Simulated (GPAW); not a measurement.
# NaCuO2 (C2/m): G0W0 on several meshes in GPAW

How does the mesh move the gap of NaCuO2 (C2/m)?

Calculated with GPAW 26.7.0; LDA and many-body steps on it, plane waves.

### 1. The structure

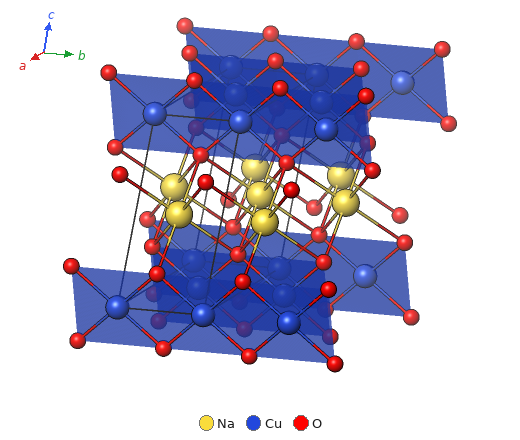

The starting structure, seen slightly off an axis (sodium yellow, copper blue, oxygen red). 1×2×1 cells are drawn. This picture shows the conventional cell, with its axes. Some periodic images of atoms are drawn too.

Coordinates:

```
Na Cu O
1.0
     3.17703   -1.37400    0.00000
     3.17703    1.37400    0.00000
    -3.12159    0.00000    5.24582
Na Cu O
1 1 2
Direct
  0.50000 0.50000 0.50000
  0.00000 0.00000 0.00000
  0.65500 0.65500 0.23000
  0.34500 0.34500 0.77000
```

The cell and positions come from the Crystallography Open Database and are kept as given unless a step says otherwise.

### 2. Empty states on the mesh, 4×4×2 mesh, 164 bands

This step: GPAW 26.7.0; DFT, LDA, plane waves, PAW.

The sums over transitions need many empty states on a uniform mesh; this step solves for them.

run.py

```python
import json
import numpy as np
from gpaw.mpi import world
from gpaw import GPAW

calc = GPAW('gs.gpw').fixed_density(kpts={'size': (4, 4, 2), 'gamma': True},
    parallel={'domain': 1, 'band': 1},
    txt='nscf.txt')
calc.diagonalize_full_hamiltonian(nbands=164)
calc.write('full.gpw', mode='all')
res = {}
kpts = calc.get_ibz_k_points()
res['kpts'] = kpts
res['eigenvalues'] = [calc.get_eigenvalues(kpt=k) for k in range(len(kpts))]
res['n_electrons'] = calc.get_number_of_electrons()

if world.rank == 0:
    with open('result.json', 'w') as f:
        json.dump(res, f, default=lambda x: x.tolist())
```

Run with:

```
> mpirun -n 4 gpaw python run.py
```

Numbers of over 12 decimals in the logs are rounded to 6 here.

Log:

```text
Diagonalizing LCAO Hamiltonian
Converting LCAO to pw mode
convergence criteria:
- Maximum integral of absolute [eigenst]ate change: 4e-08 eV^2 / valence electron
maximum number of iterations: 100

SCF iterations
|iter     |     time |      energy | eigst |  dens |
|iter:   1|  |             | +0.74 |       |
|iter:   2|  |             | -1.06 |       |
|iter:   3|  |             | -1.13 |       |
[...]
|iter:   7|  |             | -5.72 |       |
|iter:   8|  |             | -7.02 |       |
|iter:   9|  |             | -7.85c|       |
SCF steps: 9
  __  _  _
 | _ |_)|_||  |
 |__||  | ||/\| - 26.7.0

Input parameters:
  mode=PW(ecut=600.0),
  convergence={'density': 1e-06, 'bands': -3},
  gpts=array([20, 20, 35]),
  kpts=MonkhorstPack(size=(4, 4, 2), gamma=True),
  maxiter=100,
  nbands=23,
  occupations=Occupations(name='fermi-dirac', width=0.001, fixmagmom=False),
  parallel={'domain': 1, 'band': 1},
  xc=XC(name='LDA')
Matrix size: 1537x1537
# Writing to full.gpw (mode='all')
  [... matrices ...]

timing:  # [seconds]
  Total: 15.242  # ━━━━━━━━━━━━━━━━━━━━━━━━━━━━━━━━━━━━━━━━━━━━━━━━━━━━━━━━━━
```

The job ended after 20 s (4 MPI ranks of Arm Neoverse V1, shared host; peak memory 1.4 GiB; 81 s of CPU time).

Numbers from this step:

```yaml
gap: 0.5186 eV
k_of_the_valence_top: 0, 0, 0.5
k_of_the_conduction_bottom: 0.25, 0, 0.5
least_direct_gap: 0.9934 eV
k_points_computed: 14
lowest_point_of_the_top_converged_band_above_the_valence_top: 116.0464 eV
```

On this mesh the gap is 0.519 eV.

### 3. 4×4×2

G0W0 replaces the xc potential by the self-energy, built once from these orbitals. Only a window of levels is corrected, while the sums run over the empty bands that the input names.

This step: G0W0 on LDA, plane waves, PAW.

run.py

```python
import json
import numpy as np
from gpaw.mpi import world
from gpaw.response.g0w0 import G0W0

gw = G0W0('full.gpw',
    filename='gw',
    kpts=[0, 1, 5],
    bands=(13, 17),
    ecut=39,
    nbands=25,
    integrate_gamma='WS',
    ppa=True)
gw.calculate()
res = {mode: {k: v for k, v in r.items() if k != 'sigma_eskwn'}
       for mode, r in gw.all_results.items()}

if world.rank == 0:
    with open('result.json', 'w') as f:
        json.dump(res, f, default=lambda x: x.tolist())
```

Run with:

```
> mpirun -n 4 gpaw python run.py
```

Log:

```text
Using integrator: PointIntegrator
FrequencyGridDescriptor(from 0.000+0.000j to 0.000+27.211j eV, 2 points)
Nonperiodic BCs:  [False False False]
Using integrator: PointIntegrator
FrequencyGridDescriptor(from 0.000+0.000j to 0.000+27.211j eV, 2 points)
Nonperiodic BCs:  [False False False]
  ___  _ _ _
 |   || | | |
 | | || | | |
 |__ ||_____|
 |___|

BZ k-points: Symmetries present (total): 4

  [... matrices ...]
32 k-points: 4 x 4 x 2 Monkhorst-Pack grid + [1/8,1/8,1/4]
14 k-points in the irreducible part of the Brillouin zone
       k-points in crystal coordinates                weights
   0:     0.00000000    0.00000000    0.00000000          1/32
   1:     0.00000000    0.00000000    0.50000000          1/32
   2:     0.25000000   -0.25000000    0.00000000          2/32
   3:     0.25000000   -0.25000000    0.50000000          2/32
   4:     0.25000000    0.00000000    0.00000000          4/32
   5:     0.25000000    0.00000000    0.50000000          4/32
   6:     0.25000000    0.25000000    0.00000000          2/32
   7:     0.25000000    0.25000000    0.50000000          2/32
   8:     0.50000000    0.00000000    0.00000000          2/32
   9:     0.50000000    0.00000000    0.50000000          2/32
          ...
  13:     0.50000000    0.50000000    0.50000000          1/32

Distributing spins, k-points and bands (1 x 3 x 4) over 4 processes
Number of blocks: 1

Quasi particle states:
k-points (IBZ indices): [0, 1, 5]
Band range: (13, 17)
  [... matrices ...]
Computational parameters:
Plane wave cut-off: 39 eV
Number of bands: 25
Coulomb cutoff: None
Broadening: 0.1 eV

fxc modes: GW
Kernel: RPA
Using Godby-Needs plasmon-pole approximation:
  Fitting energy: i*E0, E0 = 1.000 Hartree
Summing all q:

Calculating screened Coulomb potential
No Coulomb truncation
FrequencyGridDescriptor(from 0.000+0.000j to 0.000+27.211j eV, 2 points)
Removing empty qpoint cache files...

Calculating chi0 body with:
    Ground state adapter containing:
    Number of spins: 1
    Number of kpoints: 32
    Number of irreducible kpoints: 14
    Number of completely occupied states: 15
    Number of partially occupied states: 15
    Occupied states memory: 3.204345703125 M / cpu

    Linear response parametrization:
    q_c: [0.0, 0.0, 0.0]
    Number of frequency points: 2
    Planewave cutoff: 39.0
    Number of bands: 25
    Number of planewaves: 31
    Broadening (eta): 1e-06
    comm.size: 4
    kncomm.size: 4
    blockcomm.size: 1

    Memory estimate of potentially large arrays:
        chi0_wGG: 0.029327 M / cpu
Integrating chi0 body.

Symmetries of q_c:
    Direct symmetries (Uq -> q): 4
    Indirect symmetries (TUq -> q): 0
In total 4 allowed symmetries.

  [... matrices ...]
14 groups of equivalent kpoints. 56.25% reduction.

Integral kind: response function
Integrating chi0 head and wings.

Symmetries of q_c:
    Direct symmetries (Uq -> q): 4
    Indirect symmetries (TUq -> q): 0
In total 4 allowed symmetries.

  [... matrices ...]
14 groups of equivalent kpoints. 56.25% reduction.

Integral kind: response function wings

Calculating chi0 body with:
    Ground state adapter containing:
    Number of spins: 1
    Number of kpoints: 32
    Number of irreducible kpoints: 14
    Number of completely occupied states: 15
    Number of partially occupied states: 15
    Occupied states memory: 3.204345703125 M / cpu

    Linear response parametrization:
[... the further q-points ...]

Results:
f:      Occupation numbers
eps:     KS-eigenvalues [eV]
vxc:     KS vxc [eV]
exx:     Exact exchange [eV]
sigma:   Self-energies [eV]
dsigma:  Self-energy derivatives
Z:       Renormalization factors
qp:      QP-energies [eV]

k-point 0 (0): (0.000, 0.000, 0.000)                GW
band       f     eps     vxc     exx   sigma  dsigma       Z      qp
                                                                   GW
  13   1.000   1.392 -21.129 -24.780   4.316  -0.392   0.719   1.869
  14   1.000   2.380 -27.708 -34.888   6.404  -0.419   0.705   1.833
  15   0.000   4.135 -29.949 -25.993  -1.533  -0.408   0.710   5.856
  16   0.000   6.354 -16.868 -12.244  -3.091  -0.252   0.799   7.579

k-point 1 (1): (0.000, 0.000, 0.500)                GW
band       f     eps     vxc     exx   sigma  dsigma       Z      qp
                                                                   GW
  13   1.000   0.949 -21.232 -25.302   4.608  -0.384   0.722   1.338
  14   1.000   2.442 -27.796 -34.938   6.364  -0.416   0.706   1.893
[...]
k-point 2 (5): (0.250, 0.000, 0.500)                GW
band       f     eps     vxc     exx   sigma  dsigma       Z      qp
                                                                   GW
[...]
14   1.000   1.967 -25.959 -32.909   6.361  -0.425   0.702   1.555
  15   0.000   2.961 -30.047 -26.250  -1.592  -0.384   0.723   4.554
  16   0.000   8.808 -16.896 -11.531  -3.361  -0.297   0.771  10.353
```

Wall time 10 s (4 MPI ranks); peak memory 1.4 GiB.

Numbers from this step:

| Property | Result |
| --- | --- |
| G0W0 gap on the points computed | 2.662 eV |
| least direct G0W0 gap on the computed points | 3.000 eV |
| Z at the valence top | 0.7062 |
| Z at the conduction bottom | 0.7227 |
| starting gap on the mesh | 0.5186 eV |
| k of the valence top | 0, 0, 0.5 |
| k of the conduction bottom | 0.25, 0, 0.5 |

The gap on the mesh goes from 0.52 eV to 2.66 eV, a correction of +2.14 eV.

### 4. Empty states on the mesh, 6×6×4 mesh, 35 bands

This step: DFT, LDA, plane waves, PAW.

run.py

```python
import json
import numpy as np
from gpaw.mpi import world
from gpaw import GPAW

calc = GPAW('gs.gpw').fixed_density(kpts={'size': (6, 6, 4), 'gamma': True},
    nbands=41,
    convergence={'bands': 35},
    txt='nscf.txt')
calc.write('full.gpw', mode='all')
res = {}
kpts = calc.get_ibz_k_points()
res['kpts'] = kpts
res['eigenvalues'] = [calc.get_eigenvalues(kpt=k) for k in range(len(kpts))]
res['n_electrons'] = calc.get_number_of_electrons()

if world.rank == 0:
    with open('result.json', 'w') as f:
        json.dump(res, f, default=lambda x: x.tolist())
```

Run with:

```
> mpirun -n 4 gpaw python run.py
```

Log:

```text
Diagonalizing LCAO Hamiltonian
Converting LCAO to pw mode
convergence criteria:
- Maximum integral of absolute [eigenst]ate change: 4e-08 eV^2 / valence electron
maximum number of iterations: 100

SCF iterations
|iter     |     time |      energy | eigst |  dens |
|iter:   1|  |             | +3.18 |       |
|iter:   2|  |             | +1.68 |       |
|iter:   3|  |             | +0.76 |       |
[...]
|iter:  12|  |             | -6.46 |       |
|iter:  13|  |             | -7.13 |       |
|iter:  14|  |             | -7.68c|       |
SCF steps: 14
  __  _  _
 | _ |_)|_||  |
 |__||  | ||/\| - 26.7.0

Input parameters:
  mode=PW(ecut=600.0),
  convergence={'bands': 35},
  gpts=array([20, 20, 35]),
  kpts=MonkhorstPack(size=(6, 6, 4), gamma=True),
  maxiter=100,
  nbands=41,
  occupations=Occupations(name='fermi-dirac', width=0.001, fixmagmom=False),
  parallel={},
  xc=XC(name='LDA')
# Writing to full.gpw (mode='all')
  [... matrices ...]

timing:  # [seconds]
  Total: 0.049  # ━━━━━━━━━━━━━━━━━━━━━━━━━━━━━━━━━━━━━━━━━━━━━━━━━━━━━━━━━━━
```

It took 20 s on 4 MPI ranks; peak memory 0.81 GiB.

Numbers from this step:

| Quantity | Value |
| --- | --- |
| gap | 0.4289 eV |
| k of the valence top | 0, 0, 0.5 |
| k of the conduction bottom | 0.1667, -0.1667, 0.5 |
| least direct gap | 0.7446 eV |
| k points computed | 47 |
| lowest point of the top converged band, above the valence top | 27.79 eV |

On this mesh the gap is 0.429 eV.

### 5. 6×6×4

This step: G0W0 on LDA, plane waves, PAW.

run.py

```python
import json
import numpy as np
from gpaw.mpi import world
from gpaw.response.g0w0 import G0W0

gw = G0W0('full.gpw',
    filename='gw',
    kpts=[0, 2, 5],
    bands=(13, 17),
    ecut=39,
    nbands=25,
    integrate_gamma='WS',
    ppa=True)
gw.calculate()
res = {mode: {k: v for k, v in r.items() if k != 'sigma_eskwn'}
       for mode, r in gw.all_results.items()}

if world.rank == 0:
    with open('result.json', 'w') as f:
        json.dump(res, f, default=lambda x: x.tolist())
```

Run with:

```
> mpirun -n 4 gpaw python run.py
```

Log:

```text
Using integrator: PointIntegrator
FrequencyGridDescriptor(from 0.000+0.000j to 0.000+27.211j eV, 2 points)
Nonperiodic BCs:  [False False False]
Using integrator: PointIntegrator
FrequencyGridDescriptor(from 0.000+0.000j to 0.000+27.211j eV, 2 points)
Nonperiodic BCs:  [False False False]
  ___  _ _ _
 |   || | | |
 | | || | | |
 |__ ||_____|
 |___|

BZ k-points: Symmetries present (total): 4

  [... matrices ...]
144 k-points: 6 x 6 x 4 Monkhorst-Pack grid + [1/12,1/12,1/8]
47 k-points in the irreducible part of the Brillouin zone
       k-points in crystal coordinates                weights
   0:     0.00000000    0.00000000    0.00000000          1/144
   1:     0.00000000    0.00000000    0.25000000          2/144
   2:     0.00000000    0.00000000    0.50000000          1/144
[...]
9:     0.16666667    0.00000000    0.50000000          4/144
          ...
  46:     0.50000000    0.50000000    0.50000000          1/144

Distributing spins, k-points and bands (1 x 3 x 4) over 4 processes
Number of blocks: 1

Quasi particle states:
k-points (IBZ indices): [0, 2, 5]
Band range: (13, 17)
  [... matrices ...]
Computational parameters:
Plane wave cut-off: 39 eV
Number of bands: 25
Coulomb cutoff: None
Broadening: 0.1 eV

fxc modes: GW
Kernel: RPA
Using Godby-Needs plasmon-pole approximation:
  Fitting energy: i*E0, E0 = 1.000 Hartree
Summing all q:

Calculating screened Coulomb potential
No Coulomb truncation
FrequencyGridDescriptor(from 0.000+0.000j to 0.000+27.211j eV, 2 points)
Removing empty qpoint cache files...

Calculating chi0 body with:
    Ground state adapter containing:
    Number of spins: 1
    Number of kpoints: 144
    Number of irreducible kpoints: 47
    Number of completely occupied states: 15
[...]
comm.size: 4
    kncomm.size: 4
    blockcomm.size: 1

    Memory estimate of potentially large arrays:
        chi0_wGG: 0.029327 M / cpu
Integrating chi0 body.

Symmetries of q_c:
    Direct symmetries (Uq -> q): 4
    Indirect symmetries (TUq -> q): 0
In total 4 allowed symmetries.

  [... matrices ...]
47 groups of equivalent kpoints. 67.361111% reduction.

Integral kind: response function
Integrating chi0 head and wings.

Symmetries of q_c:
    Direct symmetries (Uq -> q): 4
    Indirect symmetries (TUq -> q): 0
In total 4 allowed symmetries.

  [... matrices ...]
47 groups of equivalent kpoints. 67.361111% reduction.

Integral kind: response function wings

Calculating chi0 body with:
    Ground state adapter containing:
    Number of spins: 1
    Number of kpoints: 144
    Number of irreducible kpoints: 47
    Number of completely occupied states: 15
    Number of partially occupied states: 15
[... the further q-points ...]

Results:
f:      Occupation numbers
eps:     KS-eigenvalues [eV]
vxc:     KS vxc [eV]
exx:     Exact exchange [eV]
sigma:   Self-energies [eV]
dsigma:  Self-energy derivatives
Z:       Renormalization factors
qp:      QP-energies [eV]

k-point 0 (0): (0.000, 0.000, 0.000)                GW
band       f     eps     vxc     exx   sigma  dsigma       Z      qp
                                                                   GW
  13   1.000   1.392 -21.129 -24.912   4.378  -0.386   0.721   1.821
  14   1.000   2.380 -27.708 -34.891   6.350  -0.409   0.710   1.789
  15   0.000   4.135 -29.949 -25.837  -1.587  -0.401   0.714   5.938
[...]
k-point 1 (2): (0.000, 0.000, 0.500)                GW
band       f     eps     vxc     exx   sigma  dsigma       Z      qp
                                                                   GW
[...]
k-point 2 (5): (0.167, -0.167, 0.500)                GW
band       f     eps     vxc     exx   sigma  dsigma       Z      qp
                                                                   GW
[...]
15   0.000   2.871 -29.753 -26.084  -1.435  -0.375   0.727   4.496
  16   0.000   9.632 -17.676 -11.861  -3.614  -0.298   0.771  11.329
```

Wall time 68 s (4 MPI ranks); peak memory 1.8 GiB; 4.5 min of CPU time.

Numbers from this step:

* G0W0 gap on the points computed: 2.648 eV
* least direct G0W0 gap on the computed points: 2.946 eV
* Z at the valence top: 0.7106
* Z at the conduction bottom: 0.7271
* starting gap on the mesh: 0.4289 eV
* k of the valence top: 0, 0, 0.5
* k of the conduction bottom: 0.1667, -0.1667, 0.5

Against G0W0 in GPAW (4×4×2 mesh, 25 bands, screening to 39 eV, Godby-Needs plasmon pole), the gap moves by −0.013 eV.

### 6. Side by side

Times are wall times on 4 MPI ranks of Arm Neoverse V1, shared host, good to a factor of about two.

```
  run   mesh  bands  screening cutoff (eV)  DFT gap (eV)  gap on the mesh (eV)  direct (eV)  time
4×4×2  4×4×2     25                     39         0.519                 2.662        3.000  10 s
6×6×4  6×6×4     25                     39         0.429                 2.648        2.946  68 s
```

### 7. What came out

```yaml
4x4x2: 2.662 eV
6x6x4: 2.648 eV
known_limits: not at the basis limit; d shell near the gap, gap tends to lie low; coarse k mesh
```

6×6×4: −0.013 eV against 4×4×2, −0.090 eV of it in the start. Bands and cutoff are finite, so the gap is not at the basis limit. The miss can reach some tenths of an eV and take either sign; the mesh is an error of its own. These stock PAW sets were not made for GW. In the G0W0 runs levels were corrected at 3 k points alone, so a gap called «on the mesh» is the least over those, and an edge elsewhere would be missed. A denser mesh or path gives a starting gap of 0.31 eV: the GW mesh misses a band edge, so its gaps are not the fundamental one. The 4×4×2 mesh is coarse for this cell, which bears on the long-range parts of exchange and screening. Mesh or cutoff lie under what a gap needs, so these runs test behaviour and cost; their gaps are not to be quoted. A d shell, filled or nearly so, lies near the gap. One-shot GW converges very slowly in bands there, not always from below, and on a semilocal start the gap tends to come out low; starts rich in exact exchange can overshoot instead.

[Paths, hosts, dates, memory and timing lines, banners, echoed tables and standing remarks are left out of the program output.]

[Logs are printed without paths, hosts, clocks, repeated set-up lines and the standing remarks that a program may print on its own settings, such as how far it seeks lower states.]

[Runs of the session that timed out or met a known fault of the program may be left out.]

[Hosts, paths, dates, database ids (printed as entryN), source tags and the programs' standing remarks are cut or masked in the printed files.]
